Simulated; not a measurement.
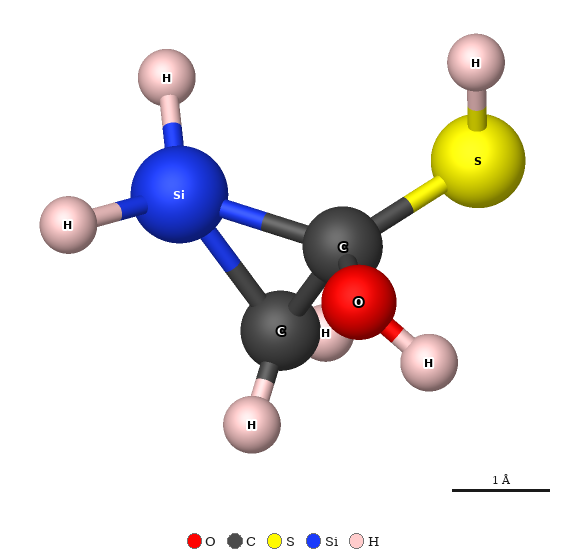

Figure 1. The starting structure (ball-and-stick view, seen at a tilt).

## Run report: C₂H₆OSSi, molecular dynamics (part 1 of 2)

The run: molecular dynamics of C₂H₆OSSi, SMILES OC1(S)C[SiH2]1. Method and program: UKS BLYP/6-31G*.

The geometry comes from this level: PBE0-D4/def2-TZVP.

## Input file
```yaml
crystal:
  periodic: [false, false, false]
  atoms:
    - {symbol: O, position_ang: [0.741654, 1.415106, 0.727885]}
    - {symbol: C, position_ang: [0.400848, 0.149785, 0.267065]}
    - {symbol: S, position_ang: [1.508982, -1.184268, 0.723416]}
    - {symbol: C, position_ang: [-1.072047, -0.283323, 0.440709]}
    - {symbol: Si, position_ang: [-0.554997, -0.011212, -1.320950]}
    - {symbol: H, position_ang: [0.766233, 1.383345, 1.693065]}
    - {symbol: H, position_ang: [2.556133, -0.805808, -0.028740]}
    - {symbol: H, position_ang: [-1.693500, 0.497410, 0.871293]}
    - {symbol: H, position_ang: [-1.270416, -1.270787, 0.844692]}
    - {symbol: H, position_ang: [-1.047188, 1.210008, -1.991785]}
    - {symbol: H, position_ang: [-0.270299, -1.157153, -2.206049]}
basis:
  gaussian: {orbitals: "6-31G*"}
magnetization: {spin_polarized: true, initial_magnetization: 0}
hamiltonian: {xc: {name: BLYP}}
md: {timestep: 0.5 fs, n_steps: 20, ensemble: nvt_nose_hoover, temperature: 700, initial_velocities: maxwell_boltzmann, seed: 147}
```

Machine: 4 threads of Arm Neoverse V2, 23 GiB of memory available, shared host.

Launch command:
```bash
dft run in.yaml --threads 4 --pin off --events-out ev --progress --plain --max-ram 10444MiB
```

## What the program printed
```
Functional definition: BLYP
  name "BLYP"
  cite "Becke, Phys. Rev. A 38, 3098 (1988) doi:10.1103/PhysRevA.38.3098"
  cite "Lee, Yang & Parr, Phys. Rev. B 37, 785 (1988) doi:10.1103/PhysRevB.37.785"
  parameter beta = 0.0042
  parameter a = 0.04918
  parameter b = 0.132
  parameter c = 0.2533
  parameter d = 0.349
  exchange = b88_x(beta = beta)
  correlation = lyp_c(a = a, b = b, c = c, d = d)
1149 factors; their error is unknown
mean field evaluation 1: about -22916.8608 eV, gradient 4.7e1 eV
mean field evaluation 2: about -22883.8077 eV, gradient 9.1e1 eV
mean field evaluation 4: about -22926.7871 eV, gradient 8.0e0 eV
mean field evaluation 8: about -22926.9981 eV, gradient 2.2e-1 eV
mean field evaluation 16: about -22926.9983 eV, gradient 4.9e-5 eV
mean field -22926.99829294 eV, -842.5516467880 hartree, gradient 7.2e-6 eV, S^2 0.000000; 0 other end points of the search recorded, 0 dependent functions left out
the calculation of the forces begins
reference -22926.99862154 eV, -842.5516588639 hartree; 28, 28 occupied and 67, 67 virtual orbitals, 1149 factors
md step     0: t =     0.00 fs  T =   700.0 K  F+E_penalty+E_count = -22926.99829294 eV  E_kin = 0.814338 eV  conserved = -22926.18395495 eV  (31 SCF iters)
these checks for a lower state are left out or cut short: starts, cluster_reference, orbital_swaps, neighbouring_geometries, increment
1149 factors; their error is unknown
mean field -22927.00157894 eV, -842.5517675461 hartree, gradient 1.8e-5 eV, S^2 0.000000; 0 other end points of the search recorded, 0 dependent functions left out
[... from here on the field's lines of each further geometry are left out, up to the last ...]
md step     1: t =     0.50 fs  T =   703.0 K  F+E_penalty+E_count = -22927.00157894 eV  E_kin = 0.817784 eV  conserved = -22926.18379525 eV  (33 SCF iters)
md step     2: t =     1.00 fs  T =   696.5 K  F+E_penalty+E_count = -22926.99373563 eV  E_kin = 0.810208 eV  conserved = -22926.18352734 eV  (33 SCF iters)
md step     3: t =     1.50 fs  T =   684.1 K  F+E_penalty+E_count = -22926.97910872 eV  E_kin = 0.795840 eV  conserved = -22926.18326868 eV  (33 SCF iters)
md step     4: t =     2.00 fs  T =   669.4 K  F+E_penalty+E_count = -22926.96183936 eV  E_kin = 0.778715 eV  conserved = -22926.18312572 eV  (33 SCF iters)
md step     5: t =     2.50 fs  T =   654.2 K  F+E_penalty+E_count = -22926.94423820 eV  E_kin = 0.761104 eV  conserved = -22926.18313837 eV  (33 SCF iters)
md step     6: t =     3.00 fs  T =   638.6 K  F+E_penalty+E_count = -22926.92618847 eV  E_kin = 0.742940 eV  conserved = -22926.18325752 eV  (33 SCF iters)
md step     7: t =     3.50 fs  T =   621.1 K  F+E_penalty+E_count = -22926.90588774 eV  E_kin = 0.722527 eV  conserved = -22926.18337819 eV  (33 SCF iters)
md step     8: t =     4.00 fs  T =   600.0 K  F+E_penalty+E_count = -22926.88142485 eV  E_kin = 0.698045 eV  conserved = -22926.18340839 eV  (33 SCF iters)
md step     9: t =     4.50 fs  T =   575.0 K  F+E_penalty+E_count = -22926.85219046 eV  E_kin = 0.668916 eV  conserved = -22926.18331987 eV  (33 SCF iters)
md step    10: t =     5.00 fs  T =   546.9 K  F+E_penalty+E_count = -22926.81936299 eV  E_kin = 0.636282 eV  conserved = -22926.18314793 eV  (33 SCF iters)
md step    11: t =     5.50 fs  T =   517.9 K  F+E_penalty+E_count = -22926.78541767 eV  E_kin = 0.602552 eV  conserved = -22926.18295976 eV  (33 SCF iters)
md step    12: t =     6.00 fs  T =   490.4 K  F+E_penalty+E_count = -22926.75313248 eV  E_kin = 0.570444 eV  conserved = -22926.18281566 eV  (33 SCF iters)
md step    13: t =     6.50 fs  T =   466.0 K  F+E_penalty+E_count = -22926.72466886 eV  E_kin = 0.542089 eV  conserved = -22926.18274750 eV  (33 SCF iters)
md step    14: t =     7.00 fs  T =   445.7 K  F+E_penalty+E_count = -22926.70107788 eV  E_kin = 0.518539 eV  conserved = -22926.18275292 eV  (33 SCF iters)
md step    15: t =     7.50 fs  T =   429.6 K  F+E_penalty+E_count = -22926.68231304 eV  E_kin = 0.499776 eV  conserved = -22926.18280574 eV  (33 SCF iters)
md step    16: t =     8.00 fs  T =   417.0 K  F+E_penalty+E_count = -22926.66761396 eV  E_kin = 0.485073 eV  conserved = -22926.18287157 eV  (33 SCF iters)
md step    17: t =     8.50 fs  T =   407.0 K  F+E_penalty+E_count = -22926.65602427 eV  E_kin = 0.473500 eV  conserved = -22926.18292445 eV  (33 SCF iters)
md step    18: t =     9.00 fs  T =   399.1 K  F+E_penalty+E_count = -22926.64678179 eV  E_kin = 0.464301 eV  conserved = -22926.18296015 eV  (34 SCF iters)
md step    19: t =     9.50 fs  T =   392.8 K  F+E_penalty+E_count = -22926.63938111 eV  E_kin = 0.456950 eV  conserved = -22926.18299737 eV  (33 SCF iters)
the calculation of the forces begins
reference -22926.63363449 eV, -842.5382458371 hartree; 28, 28 occupied and 67, 67 virtual orbitals, 1149 factors
1149 factors; their error is unknown
mean field evaluation 192: about -22926.7258 eV, gradient 1.2e-1 eV
mean field -22926.63329855 eV, -842.5382334915 hartree, gradient 3.1e-5 eV, S^2 0.000000; 1 other end points of the search recorded, 0 dependent functions left out
the calculation of the forces begins
reference -22926.63363449 eV, -842.5382458371 hartree; 28, 28 occupied and 67, 67 virtual orbitals, 1149 factors
md step    20: t =    10.00 fs  T =   387.6 K  F+E_penalty+E_count = -22926.63329855 eV  E_kin = 0.450901 eV  conserved = -22926.18305964 eV  (35 SCF iters)
```

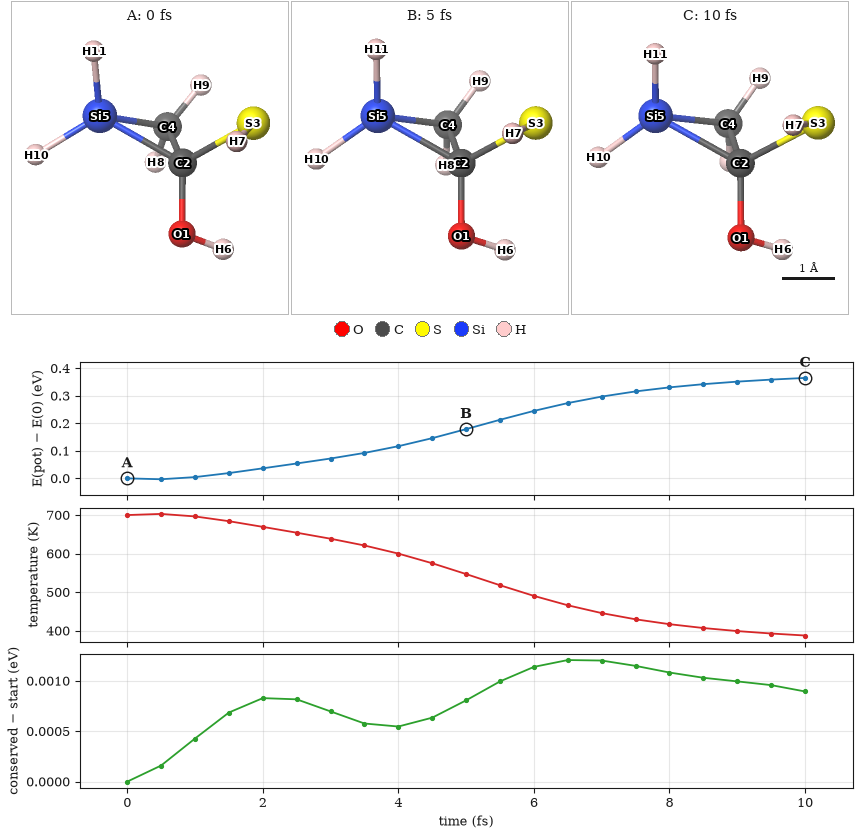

Figure 2. Frames of the molecular dynamics (ball-and-stick, seen at a tilt) above the curves, on which the letters mark them. The trajectory kept here has 21 frames over 10 fs. The temperature starts at 700 K, ranges from 388 to 703 K and averages 445 K over the second half. The potential energy ends 0.365 eV above its first value. The conserved quantity stays within 0.0012 eV. After an unweighted best fit of the last frame on the first, the root-mean-square displacement is 0.16 Å, and H7 has moved furthest (0.26 Å).

```
Total energy: -22926.63363449 eV, -842.5382458371 hartree
Atom 0 at     0.768394     1.488869     0.725785 Å, force    -0.520889    -1.102006    -1.586989 eV/Å
Atom 1 at     0.406288     0.172737     0.220872 Å, force    -0.261481    -0.392351     0.854074 eV/Å
Atom 2 at     1.552116    -1.226141     0.791071 Å, force    -0.167483     0.479210    -0.663571 eV/Å
Atom 3 at    -1.118378    -0.342753     0.447781 Å, force     1.527747    -0.393747    -0.455927 eV/Å
Atom 4 at    -0.593050     0.025167    -1.388157 Å, force    -0.431998     0.604504     2.043016 eV/Å
Atom 5 at     0.751020     1.393529     1.682846 Å, force     0.017066     0.000938     1.144842 eV/Å
Atom 6 at     2.470284    -1.063635    -0.203413 Å, force     0.250002    -0.025522     0.139949 eV/Å
Atom 7 at    -1.596436     0.360864     1.102716 Å, force    -0.950979     0.689272    -0.047007 eV/Å
Atom 8 at    -1.301258    -1.389832     0.773614 Å, force     0.429921     0.440566    -0.106463 eV/Å
Atom 9 at    -1.332232     1.260223    -1.757990 Å, force     0.263779    -0.027387    -0.685705 eV/Å
Atom 10 at    -0.199258    -1.122045    -2.195094 Å, force    -0.155685    -0.273476    -0.636219 eV/Å
Dipole moment:    -0.160868    -0.023640    -0.132344 e Å
```

## Trajectory as extended XYZ (Å, eV, eV/Å), 21 frames, from step=0 to step=20
```
11
Properties=species:S:1:pos:R:3:forces:R:3 step=0 time_fs=0.0 energy=-22926.99829 temperature=700.0
O     0.7417    1.4151    0.7279    0.2800   0.9673  -0.7734
C     0.4008    0.1498    0.2671   -0.1657   0.0472  -0.0373
S     1.5090   -1.1843    0.7234    0.3594  -0.9535   0.5769
C    -1.0720   -0.2833    0.4407   -0.3407  -0.1482   0.3259
Si   -0.5550   -0.0112   -1.3210   -0.1247   0.1114  -0.8329
H     0.7662    1.3833    1.6931   -0.0180  -0.0537   0.9768
H     2.5561   -0.8058   -0.0287    0.4338   0.1268  -0.2676
H    -1.6935    0.4974    0.8713   -0.2255   0.2084   0.1673
H    -1.2704   -1.2708    0.8447   -0.1446  -0.3203   0.1348
H    -1.0472    1.2100   -1.9918   -0.0856   0.1637  -0.1231
H    -0.2703   -1.1572   -2.2060    0.0316  -0.1491  -0.1473
11
Properties=species:S:1:pos:R:3:forces:R:3 step=1 time_fs=0.5 energy=-22927.00158 temperature=703.0
O     0.7431    1.4187    0.7281    0.2207   0.8490  -0.9920
C     0.4014    0.1515    0.2639   -0.1638  -0.0267   0.0317
S     1.5108   -1.1862    0.7270    0.3497  -0.8381   0.4819
C    -1.0744   -0.2882    0.4402   -0.2888   0.5372   0.2534
Si   -0.5566   -0.0095   -1.3241   -0.1441   0.0683  -0.8082
H     0.7655    1.3832    1.6895   -0.0110  -0.0564   1.1562
H     2.5509   -0.8167   -0.0427    0.4112   0.0975  -0.2288
H    -1.6862    0.4971    0.8948   -0.1293   0.0355  -0.0012
H    -1.2735   -1.2645    0.8359   -0.1836  -0.7573   0.3071
H    -1.0675    1.2209   -1.9743   -0.0316   0.0678  -0.1380
H    -0.2607   -1.1670   -2.2078   -0.0294   0.0232  -0.0622
11
Properties=species:S:1:pos:R:3:forces:R:3 step=2 time_fs=1.0 energy=-22926.99374 temperature=696.5
O     0.7446    1.4224    0.7281    0.1655   0.7253  -1.0680
C     0.4019    0.1532    0.2608   -0.1614  -0.0961   0.1039
S     1.5126   -1.1882    0.7306    0.3672  -0.7153   0.3636
C    -1.0768   -0.2930    0.4397   -0.2417   1.1851   0.2077
Si   -0.5583   -0.0078   -1.3273   -0.1681   0.0391  -0.7813
H     0.7648    1.3830    1.6887   -0.0080  -0.0554   1.1908
H     2.5466   -0.8273   -0.0571    0.3607   0.0596  -0.1670
H    -1.6793    0.4968    0.9184   -0.0343  -0.1421  -0.1780
H    -1.2771   -1.2601    0.8279   -0.2170  -1.1530   0.4603
H    -1.0879    1.2319   -1.9571    0.0274  -0.0357  -0.1498
H    -0.2512   -1.1769   -2.2096   -0.0903   0.1886   0.0179
11
Properties=species:S:1:pos:R:3:forces:R:3 step=3 time_fs=1.5 energy=-22926.97911 temperature=684.1
O     0.7460    1.4262    0.7280    0.1142   0.5955  -0.9936
C     0.4024    0.1549    0.2577   -0.1584  -0.1604   0.1784
S     1.5144   -1.1903    0.7343    0.4056  -0.5883   0.2256
C    -1.0793   -0.2976    0.4393   -0.1993   1.7211   0.2003
Si   -0.5600   -0.0061   -1.3305   -0.1964   0.0242  -0.7470
H     0.7640    1.3826    1.6907   -0.0082  -0.0485   1.0731
H     2.5432   -0.8377   -0.0720    0.2885   0.0160  -0.0857
H    -1.6724    0.4962    0.9415    0.0473  -0.3077  -0.3519
H    -1.2811   -1.2584    0.8210   -0.2337  -1.4507   0.5725
H    -1.1083    1.2428   -1.9403    0.0898  -0.1422  -0.1607
H    -0.2418   -1.1862   -2.2115   -0.1494   0.3410   0.0891
11
Properties=species:S:1:pos:R:3:forces:R:3 step=4 time_fs=2.0 energy=-22926.96184 temperature=669.4
O     0.7476    1.4301    0.7278    0.0656   0.4595  -0.7893
C     0.4029    0.1566    0.2547   -0.1547  -0.2190   0.2542
S     1.5163   -1.1924    0.7379    0.4574  -0.4608   0.0734
C    -1.0818   -0.3018    0.4389   -0.1646   2.0818   0.2401
Si   -0.5617   -0.0044   -1.3338   -0.2280   0.0233  -0.7012
H     0.7632    1.3821    1.6953   -0.0101  -0.0349   0.8241
H     2.5404   -0.8482   -0.0871    0.2022  -0.0299   0.0101
H    -1.6655    0.4948    0.9637    0.1072  -0.4482  -0.5126
H    -1.2857   -1.2602    0.8154   -0.2234  -1.6008   0.6252
H    -1.1284    1.2534   -1.9238    0.1535  -0.2469  -0.1725
H    -0.2329   -1.1948   -2.2131   -0.2049   0.4759   0.1486
11
Properties=species:S:1:pos:R:3:forces:R:3 step=5 time_fs=2.5 energy=-22926.94424 temperature=654.2
O     0.7491    1.4341    0.7274    0.0184   0.3185  -0.4971
C     0.4033    0.1582    0.2517   -0.1503  -0.2715   0.3298
S     1.5182   -1.1946    0.7416    0.5151  -0.3361  -0.0867
C    -1.0843   -0.3056    0.4385   -0.1401   2.2307   0.3284
Si   -0.5634   -0.0027   -1.3372   -0.2620   0.0346  -0.6412
H     0.7624    1.3815    1.7018   -0.0122  -0.0149   0.4865
H     2.5382   -0.8587   -0.1021    0.1093  -0.0750   0.1145
H    -1.6582    0.4924    0.9848    0.1408  -0.5551  -0.6521
H    -1.2909   -1.2658    0.8114   -0.1798  -1.5758   0.6096
H    -1.1482    1.2633   -1.9078    0.2166  -0.3458  -0.1866
H    -0.2244   -1.2022   -2.2143   -0.2558   0.5905   0.1949
```

Time and hardware: the run behind this (11 atoms in its input) took 42 s on 4 threads of Arm Neoverse V2. The machine was shared with other jobs. The program was a development build.
